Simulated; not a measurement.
## Run report: Ga4Sb4CO, geometry relaxation (part 1 of 3)

System: Ga4Sb4CO (slab, 10 atoms in the cell).
Method: DFT PBEsol, scalar-relativistic, plane waves, PAW, no spin polarisation.

The structure derives from a Materials Project entry. The input holds or restrains some coordinates. Forces given for the steps count only the free coordinates. It belongs to a series of runs on one base structure; here: CO put at a hollow Ga-Sb site.

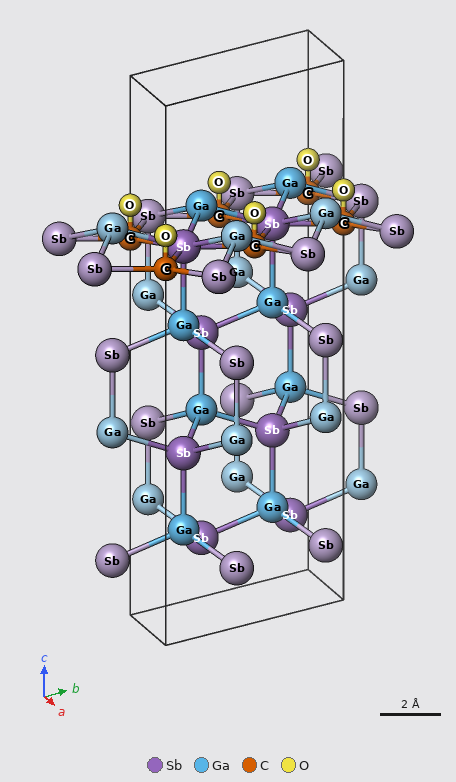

Fig. 1: The structure as given in the input (ball-and-stick view of the 1 × 2 repeat of the cell, with the vacuum cut short, seen slightly off an axis; neighbours outside the cell are drawn fainter). An atom can appear more than once, as a periodic image.

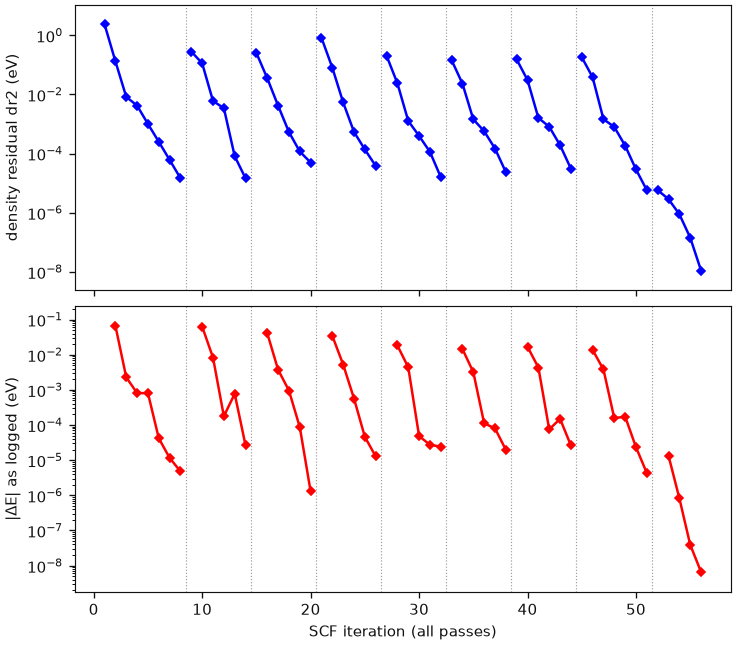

Fig. 2: Convergence of the self-consistent field: density residual dr2 and size of the energy change against the SCF iteration. The dotted lines part the SCF passes of the relaxation: geometry steps, rejected trials and re-solves on a re-selected basis. The 9 passes take 5 to 8 iterations each, 56 in all.

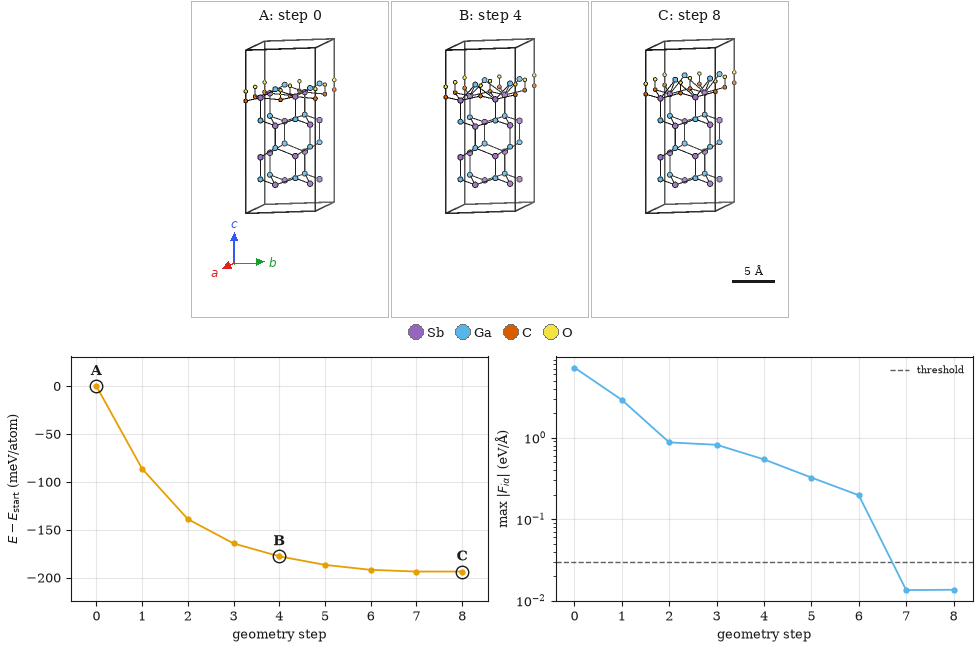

Fig. 3: Frames of the restrained relaxation (ball-and-stick view of the 2 × 2 repeat of the cell, with the vacuum cut short, seen slightly off an axis) above the curves, on which the letters mark them (the first geometry is step 0 here and step 1 in the log).

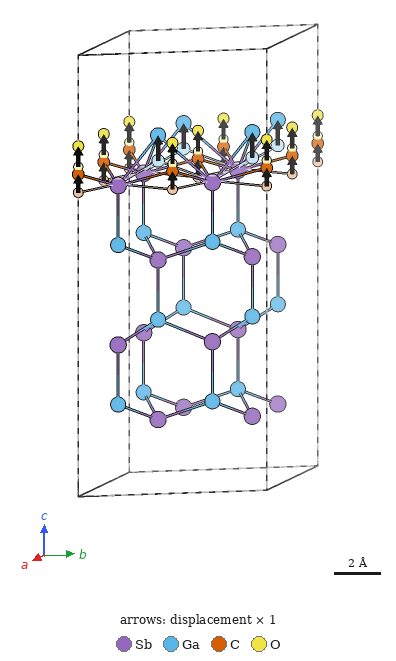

Fig. 4: Start (faint) and end (solid) with the displacements as black arrows, at true length (ball-and-stick view of the 2 × 2 repeat of the cell, with the vacuum cut short, seen slightly off an axis). After 8 geometry steps the energy has fallen by 194 meV per atom. The largest force component goes from 7.3 to 0.014 eV/Å. The atom that moves furthest is Ga8 (1.14 Å). By element the largest moves are Ga 1.14 Å, O 0.92 Å, C 0.82 Å, Sb 0.08 Å. The lattice vectors keep their values. Distances before and after: Sb7–Ga8 2.612 → 3.201 Å, Sb7–C9 2.491 → 2.593 Å, C9–O10 1.150 → 1.250 Å, Ga6–Sb7 2.732 → 2.643 Å. Among the angles that change: Sb7–Ga8–Sb7 111.0° → 84.5°, Sb7–C9–O10 86.4° → 106.5°, Sb7–C9–Sb7 119.6° → 112.2°. (Atoms are counted from 1 in the order of the input.)

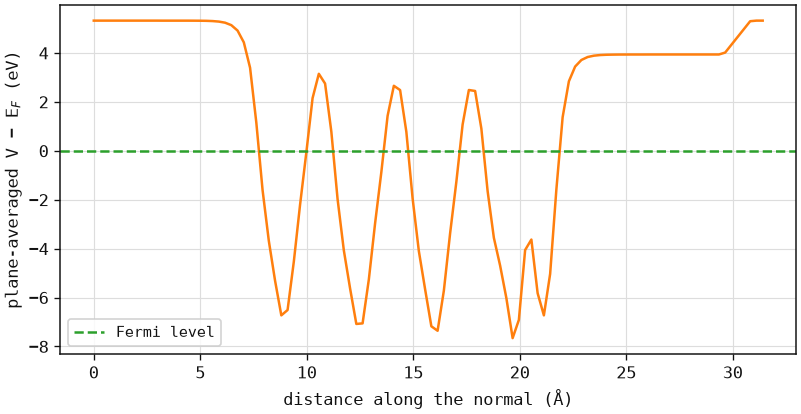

Fig. 5: Plane average of the electrostatic potential energy of an electron across the cell, from the Fermi level. The vacuum level lies 3.94 eV above the Fermi level on the upper side and 5.32 eV on the lower.

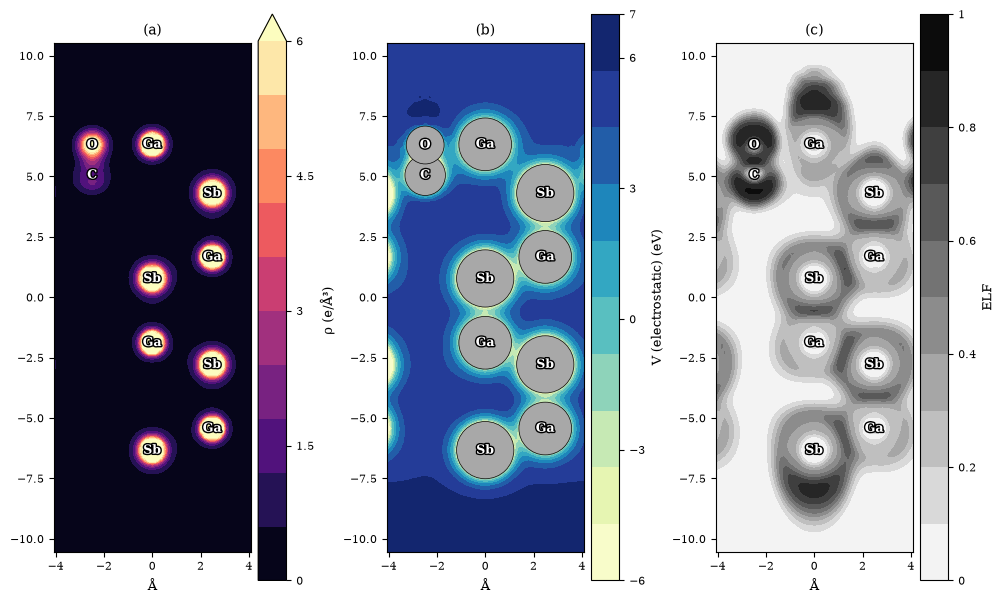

Fig. 6: (a) valence pseudo-density; (b) electrostatic potential energy of an electron; (c) ELF on the (110) plane of the calculation cell, a cut from vacuum to vacuum. Grey discs, where drawn, cover atomic cores. The section cuts through Sb, Ga, C and O sites. C–O (1.25 Å): ρ is about 3.1 e/Å³ halfway; the ELF peaks at about 0.85 between the atoms (inside overlapping PAW spheres, so only a guide) (a multiple bond by its length, whose ELF region spreads away from the axis). Ga–Sb (2.64 Å): ρ is about 0.42 e/Å³ halfway; the ELF peaks at about 0.70 between the atoms. The density dies away to nearly zero in the vacuum. The fields are those of the smooth PAW valence density.

The input and output of the run follow.

### Input
```yaml
crystal:
  lattice:
    - [4.3051095151, 0.0, 0.0]
    - [-2.1525547576, 3.7283342062, 0.0]
    - [0.0, 0.0, 31.6967764417]
  atoms:
    - { symbol: Sb, position: [0.3333333333, 0.6666666667, 0.268166071] }
    - { symbol: Ga, position: [0.6666666667, 0.3333333333, 0.2964175583] }
    - { symbol: Sb, position: [0.6666666667, 0.3333333333, 0.3801784642] }
    - { symbol: Ga, position: [0.3333333333, 0.6666666667, 0.4084299516] }
    - { symbol: Sb, position: [0.3333333333, 0.6666666667, 0.4927980176] }
    - { symbol: Ga, position: [0.6666666667, 0.3333333333, 0.5201344186] }
    - { symbol: Sb, position: [0.6666666667, 0.3333333333, 0.6063289474] }
    - { symbol: Ga, position: [0.3333333333, 0.6666666667, 0.6316579046] }
    - { symbol: C, position: [0.0, 0.0, 0.6013709131] }
    - { symbol: O, position: [0.0, 0.0, 0.637652205] }
basis:
  ecutwfc: 420
kpoints:
  mp_grid: { grid: [9, 9, 1] }
hamiltonian:
  xc: pbesol
scf:
  occupations: { method: gaussian, width: 0.1 }
output:
  forces: true
  eigenvalues: true
  write_density: true
  write_potential: true
  elf: true
  volumetric_format: npy
relax:
  adjacent_minimum: "off"
  f_tol: 0.03
  max_steps: 70
  constraints: [{ sites: [0, 1, 2, 3] }]
efield:
  axis: 3
  dipole_correction: true
  ramp_width: 0.04
```

Run as:
```bash
dft run input.yaml --threads 2 --pin off --max-ram 5120MiB --backend cpu --events-out ev --progress --plain --runs-dir out
```

### What the program printed
```
Engine: dft, x86_64-unknown-linux-gnu
Pseudopotentials: kind: paw
Pseudopotential: Sb, paw, valence charge 15, recommended cutoff 420 eV (normal), Sb.paw
Pseudopotential: Ga, paw, valence charge 13, recommended cutoff 420 eV (normal), Ga.paw
Pseudopotential: C, paw, valence charge 4, recommended cutoff 420 eV (normal), C.paw
Pseudopotential: O, paw, valence charge 6, recommended cutoff 420 eV (normal), O.paw
Functional definition: PBEsol
  exchange = pbesol_x
  correlation = pbesol_c
Crystal: 10 atoms, lattice volume = 508.761 Å³
Basis set: ecut = 420 eV, 9867 PW (Γ), exchange–correlation on 60×60×432 points (8 copies of the dense FFT grid, shifted against one another)
Bands: 74, of which v1, the nominal top of the filled ones, is band 61 counted from 1 (60 counted from 0)
Symmetry: 6 space group operations
Space group: P3m1 (ITA 156), of the structure as read, at distance tolerance 8.0e-5 Å
k-points: 12 of 81 (time reversal used)
Non-local potential: Sb, projectors of the file, l = 0: 2, l = 1: 2, l = 2: 2, l = 3: 2
Non-local potential: Ga, projectors of the file, l = 0: 2, l = 1: 2, l = 2: 3, l = 3: 1
Non-local potential: C, projectors of the file, l = 0: 2, l = 1: 2, l = 2: 1
Non-local potential: O, projectors of the file, l = 0: 2, l = 1: 2, l = 2: 1
PAW form: soft (Blöchl's): semilocal exchange-correlation on the pseudo side does not see the compensation charge
PAW frozen core: Sb, regenerated for the run's functional, and the local potential with it (the file was generated under x = pbe(κ = 0.804, μ = 0.2195149727645171), c = pbe(β = 0.06672455060314922))
PAW frozen core: Ga, regenerated for the run's functional, and the local potential with it (the file was generated under x = pbe(κ = 0.804, μ = 0.2195149727645171), c = pbe(β = 0.06672455060314922))
PAW frozen core: C, regenerated for the run's functional, and the local potential with it (the file was generated under x = pbe(κ = 0.804, μ = 0.2195149727645171), c = pbe(β = 0.06672455060314922))
PAW frozen core: O, regenerated for the run's functional, and the local potential with it (the file was generated under x = pbe(κ = 0.804, μ = 0.2195149727645171), c = pbe(β = 0.06672455060314922))
PAW one-centre angular grid: Sb, 590 points (default); XC on 64 Gauss nodes
PAW one-centre angular grid: Ga, 590 points (default); XC on 64 Gauss nodes
PAW one-centre angular grid: C, 110 points (default); XC on 64 Gauss nodes
PAW one-centre angular grid: O, 110 points (default); XC on 64 Gauss nodes
Initial density: superposition of atomic densities (neutral atoms: chi_scale 0, normalization atom), corrected by the library's trained network
Initial wavefunctions: pseudopotential atomic-orbital guess
Functional: x = pbesol(κ = 0.804, μ = 0.12345679012345678), c = pbesol(β = 0.046)
SCF iter   1: F=—  HF=-41406.586466 eV  |F-HF|=—  |Δ(HF+E_count)|=         —  Δρ=6.13e-3  dr2=2.35e0  ethr=1.77e-3  p=0.055 e·Å  D=1.97e-2 V/Å  ΔV_dip=-0.62 eV  dr2_dipole=1.45e0  V_vac-E_F(+/−)=4.73/5.35 eV  ⟨swp⟩=7.5  Hψ=3917  notcnv=0  defer=12
efield: sawtooth ramp at fractional position 0.9329 (placed from the atoms, in the widest stretch of the axis that holds none; the zero of the levels goes with the place), width 0.0400; the density the first Hamiltonian is built on has a dipole p = 0.055 e·Å; the dipole correction subtracts the counter field D = 1.97e-2 V/Å, which shifts the + side's vacuum level by -0.62 eV against the − side's; the planar-averaged density in the ramp window peaks in size at 2.1e-6 e/Å³
preconditioner: auto → LDOS  [metal: Δε(μ)=0.036 eV  Ē_g=13.221 eV  σ=0.100 eV  W_gap=0.20  n_scr=98 (ndim 8)  ℏωp=14.7 eV  f_vac=0.530  D(μ)=5.26/eV (n_scr^D=12)  β→1.0]
SCF iter   2: F=—  HF=-41406.519730 eV  |F-HF|=—  |Δ(HF+E_count)|=   6.67e-2  Δρ=2.60e-3  dr2=1.32e-1  ethr=1.77e-3  p=0.103 e·Å  D=3.67e-2 V/Å  ΔV_dip=-1.16 eV  dr2_dipole=6.87e-2  V_vac-E_F(+/−)=4.20/5.36 eV  ⟨swp⟩=2.0  Hψ=1097  notcnv=0  defer=69
SCF iter   3: F=—  HF=-41406.517453 eV  |F-HF|=—  |Δ(HF+E_count)|=   2.28e-3  Δρ=8.66e-4  dr2=8.25e-3  ethr=1.08e-4  p=0.103 e·Å  D=3.68e-2 V/Å  ΔV_dip=-1.17 eV  dr2_dipole=8.71e-4  V_vac-E_F(+/−)=4.17/5.33 eV  ⟨swp⟩=2.0  Hψ=1363  notcnv=0  defer=78
SCF iter   4: F=—  HF=-41406.516642 eV  |F-HF|=—  |Δ(HF+E_count)|=   8.10e-4  Δρ=5.64e-4  dr2=4.18e-3  ethr=6.76e-6  p=0.107 e·Å  D=3.80e-2 V/Å  ΔV_dip=-1.20 eV  dr2_dipole=1.07e-3  V_vac-E_F(+/−)=4.12/5.32 eV  ⟨swp⟩=2.0  Hψ=1298  notcnv=0  defer=78
SCF iter   5: F=—  HF=-41406.515835 eV  |F-HF|=—  |Δ(HF+E_count)|=   8.07e-4  Δρ=2.67e-4  dr2=1.00e-3  ethr=3.43e-6  p=0.109 e·Å  D=3.89e-2 V/Å  ΔV_dip=-1.23 eV  dr2_dipole=2.29e-4  V_vac-E_F(+/−)=4.08/5.31 eV  ⟨swp⟩=2.0  Hψ=1296  notcnv=0  defer=77
SCF iter   6: F=—  HF=-41406.515793 eV  |F-HF|=—  |Δ(HF+E_count)|=   4.20e-5  Δρ=8.18e-5  dr2=2.50e-4  ethr=8.22e-7  p=0.111 e·Å  D=3.94e-2 V/Å  ΔV_dip=-1.25 eV  dr2_dipole=5.04e-5  V_vac-E_F(+/−)=4.05/5.30 eV  ⟨swp⟩=2.1  Hψ=1065  notcnv=0  defer=74
SCF iter   7: F=—  HF=-41406.515782 eV  |F-HF|=—  |Δ(HF+E_count)|=   1.16e-5  Δρ=3.93e-5  dr2=6.07e-5  ethr=2.05e-7  p=0.111 e·Å  D=3.96e-2 V/Å  ΔV_dip=-1.25 eV  dr2_dipole=1.14e-5  V_vac-E_F(+/−)=4.04/5.29 eV  ⟨swp⟩=2.0  Hψ=909  notcnv=0  defer=72
SCF iter   8: F=-41406.515763 eV  HF=-41406.515777 eV  |F-HF|=1.35e-5  |Δ(HF+E_count)|=   4.80e-6  Δρ=2.42e-5  dr2=1.46e-5  ethr=1.84e-8  p=0.111 e·Å  D=3.95e-2 V/Å  ΔV_dip=-1.25 eV  dr2_dipole=3.32e-7  V_vac-E_F(+/−)=4.03/5.29 eV  ⟨swp⟩=23.9  Hψ=10105  notcnv=0
SCF 1 converged in 8 iterations: F = -41406.515763 eV  dr2 = 1.46e-5
  greatest PAW one-centre occupation: 0.997 electrons in one spin orbital (limit 2), on the Sb atom at site 6 (counted from 0), in its partial waves of l = 2
```

The PBEsol relaxation behind this (10 atoms in its input) took 2.4 min of wall time on 2 threads of Intel Xeon Platinum 8488C (Sapphire Rapids), with a peak memory of 1 GiB. The host was shared, and the program was a development build.
